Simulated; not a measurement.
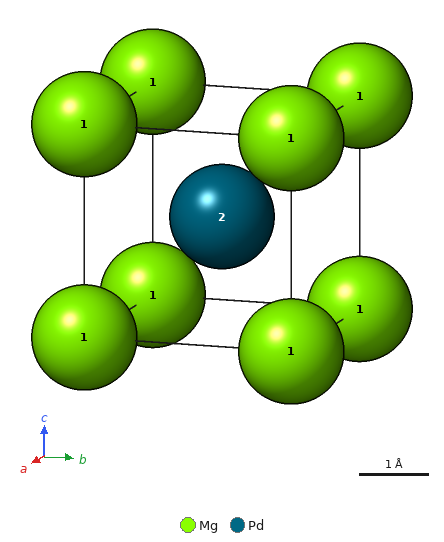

*The input geometry (spheres-only view of the cell of the calculation, seen slightly off an axis; atoms are numbered from 1 in the order of the input). An atom can appear more than once, as a periodic image.*

## Single-point calculation of MgPd

The run: single-point calculation of MgPd (Pm-3m, 2 atoms in the cell). Method and program: DFT, PBE, plane waves, PAW, no spin polarisation.

The structure derives from an entry of the Crystallography Open Database. Figures and captions count atoms from 1; the log counts them from 0 in places.

**What the program printed**
```
Engine: dft, aarch64-unknown-linux-gnu
Pseudopotentials: kind: paw
Pseudopotential: Mg, paw, valence charge 10, recommended cutoff 420 eV (normal), Mg.paw
Pseudopotential: Pd, paw, valence charge 18, recommended cutoff 420 eV (normal), Pd.paw
Functional definition: PBE
  parameter kappa = 0.804
  parameter beta = 0.06672455060314922
  exchange = pbe_x(kappa = kappa, mu = beta*pi^2/3)
  correlation = pbe_c(beta = beta)
Crystal: 2 atoms, lattice volume = 31.554 Å³
Basis set: ecut = 420 eV, 619 PW (Γ), exchange–correlation on 48×48×48 points (8 copies of the dense FFT grid, shifted against one another)
Bands: 18, of which v1, the nominal top of the filled ones, is band 14 counted from 1 (13 counted from 0)
Symmetry: 48 space group operations
Space group: Pm-3m (ITA 221), of the structure as read, at distance tolerance 3.2e-5 Å
k-points: 56 of 1000
Non-local potential: Mg, projectors of the file, l = 0: 3, l = 1: 2, l = 2: 1
Non-local potential: Pd, projectors of the file, l = 0: 2, l = 1: 2, l = 2: 2, l = 3: 1
PAW form: soft (Blöchl's): semilocal exchange-correlation on the pseudo side does not see the compensation charge
PAW one-centre angular grid: Mg, 110 points (default); XC on 64 Gauss nodes
PAW one-centre angular grid: Pd, 590 points (default); XC on 64 Gauss nodes
Initial density: superposition of atomic densities (neutral atoms: chi_scale 0, normalization atom), corrected by the library's trained network
Initial wavefunctions: pseudopotential atomic-orbital guess
Functional: x = pbe(κ = 0.804, μ = 0.2195149727645171), c = pbe(β = 0.06672455060314922)
SCF iter   1: F=—  HF=-8898.091498 eV  |F-HF|=—  |Δ(HF+E_count)|=         —  Δρ=1.49e-3  dr2=2.50e-4  ethr=1.77e-3  ⟨swp⟩=5.3  Hψ=4777  notcnv=0
preconditioner: auto → none  [metal: Δε(μ)=0.022 eV  Ē_g=9.275 eV  σ=0.050 eV  W_gap=0.24  n_scr=6 (ndim 8)  ℏωp=22.9 eV  f_vac=0.000  D(μ)=1.42/eV (n_scr^D=18)  sad-step TF]
SCF iter   2: F=—  HF=-8898.091892 eV  |F-HF|=—  |Δ(HF+E_count)|=   3.94e-4  Δρ=8.03e-4  dr2=1.17e-4  ethr=8.95e-7  ⟨swp⟩=2.4  Hψ=2031  notcnv=0
SCF iter   3: F=—  HF=-8898.091878 eV  |F-HF|=—  |Δ(HF+E_count)|=   1.37e-5  Δρ=1.14e-4  dr2=2.52e-6  ethr=4.19e-7  ⟨swp⟩=2.3  Hψ=1284  notcnv=0
SCF iter   4: F=—  HF=-8898.091864 eV  |F-HF|=—  |Δ(HF+E_count)|=   1.47e-5  Δρ=3.28e-5  dr2=3.02e-7  ethr=9.02e-9  ⟨swp⟩=2.1  Hψ=1750  notcnv=0
iter 5 did not close the SCF: its close was put off for the readings that it lacked (scf_convergence_deferred on its scf_iter line)
SCF iter   5: F=-8898.091864 eV  HF=-8898.091864 eV  |F-HF|=2.34e-8  |Δ(HF+E_count)|=   5.65e-8  Δρ=9.10e-6  dr2=2.69e-8  ethr=1.08e-9  ⟨swp⟩=2.0  Hψ=1506  notcnv=0
SCF iter   6: F=-8898.091864 eV  HF=-8898.091864 eV  |F-HF|=1.33e-10  |Δ(HF+E_count)|=   4.58e-9  Δρ=1.43e-6  dr2=3.06e-10  ethr=9.62e-11  ⟨swp⟩=2.0  Hψ=3119  notcnv=0
SCF 1 converged in 6 iterations: F = -8898.091864 eV  dr2 = 3.06e-10
  greatest PAW one-centre occupation: 1.000 electrons in one spin orbital (limit 2), on the Mg atom at site 0 (counted from 0), in its partial waves of l = 0
```

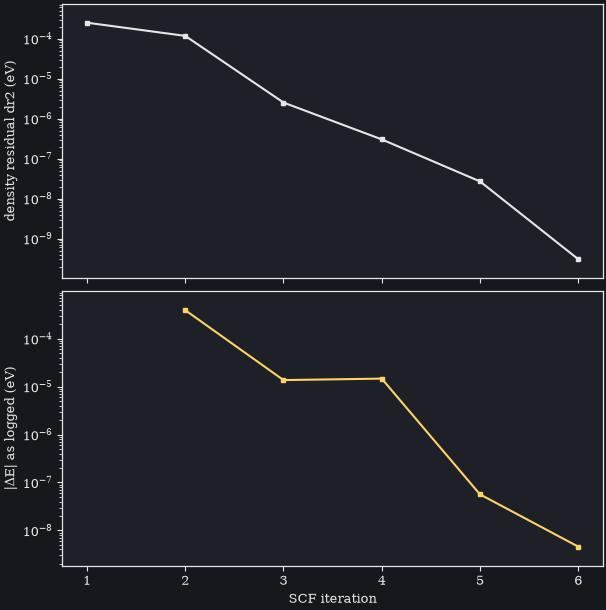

*Convergence of the self-consistent field: density residual dr2 and size of the energy change against the SCF iteration.*

The residual falls at every step.

```
SCF converged after 6 iterations
Free energy (F): -8898.091864 eV
Harris-Foulkes:  -8898.091864 eV  (|F-HF|=1.33e-10)
Internal energy: -8898.090079 eV  (E = F + TS)
E sigma→0 (E₀):  -8898.090971 eV
Entropy (-TS):   -0.001785 eV (-0.892 meV/atom)
Fermi energy:    13.669049 eV
--- Per-component energies (eV) ---
  E_band       = -524.715600
  E_kinetic    = 592.635266
  E_local      = -3503.544600  (includes V_loc(G=0)·N_el)
  E_nonlocal   = 312.045501
  E_hartree    = 1341.190577
  E_xc         = -199.020994
  E_vxc        = -250.796335  (∫ρ·V_xc dr)
  E_paw        = -4042.644471  (= ΣΔE_a)
  E_vpaw       = -357.436720  (= ΣTr[D̂ρ^β])
  E_aug_tail   = 0.000194  (compensation charges beyond the density's cutoff)
  E_ewald      = -3398.751552
  E_smearing   = -0.001785  (= −TS)
  E_closure    = 0.000000  (closes the sum)
  Σ components = -8898.091864   (vs F -8898.091864, Δ=0.00e0)
--- Forces (eV/Å), atoms counted from 1 ---
  atom   1  Mg    -0.00000000     0.00000000    -0.00000000
  atom   2  Pd     0.00000000     0.00000000     0.00000000
  max |Σ_I F_I| component: 8.28e-30 eV/Å
--- Stress (GPa, compression-positive) ---
        2.582871      -0.000000       0.000000
       -0.000000       2.582871       0.000000
       -0.000000       0.000000       2.582871
  P = ⅓ Tr σ = 2.5829 GPa (25.829 kbar)
```

This output came from the following input.

**Input file**
```yaml
crystal:
  lattice:
    - [3.1600001335, 0.0, 0.0]
    - [0.0, 3.1600001335, 0.0]
    - [0.0, 0.0, 3.1600001335]
  atoms:
    - { symbol: Mg, position: [0.0, 0.0, 0.0] }
    - { symbol: Pd, position: [0.5, 0.5, 0.5] }
basis:
  ecutwfc: 420
  ecutrho_ratio: 4
kpoints:
  mp_grid: { grid: [10, 10, 10] }
hamiltonian:
  xc: pbe
scf:
  occupations: { method: gaussian, width: 0.05 }
output:
  forces: true
  stress: true
accuracy: low
```

Run as:
```bash
dft run input.yaml --threads 4 --pin off --max-ram 9216MiB --backend cpu --events-out ev --progress --plain --runs-dir out
```

**Key numbers**

- outcome: converged
- space group (tolerance 0.01 Å): Pm-3m (221)
- electrons treated: 28
- free energy: −8898.0919 eV
- Fermi energy: 13.669 eV
- pressure: 2.58 GPa
- largest force (length of the vector): under 0.001 eV/Å
- hardware: 4 threads of Arm Neoverse V1, 24 GiB of memory available, shared host
- wall time: 0.61 s (CPU time 1.9 s)
- peak memory: 0.29 GiB

**Remarks**

Settings chosen away from the usual ones: accuracy = "low". These settings are looser than, or depart from, a standard set-up, so the numbers are not reference values for this system. The input asks for low accuracy.
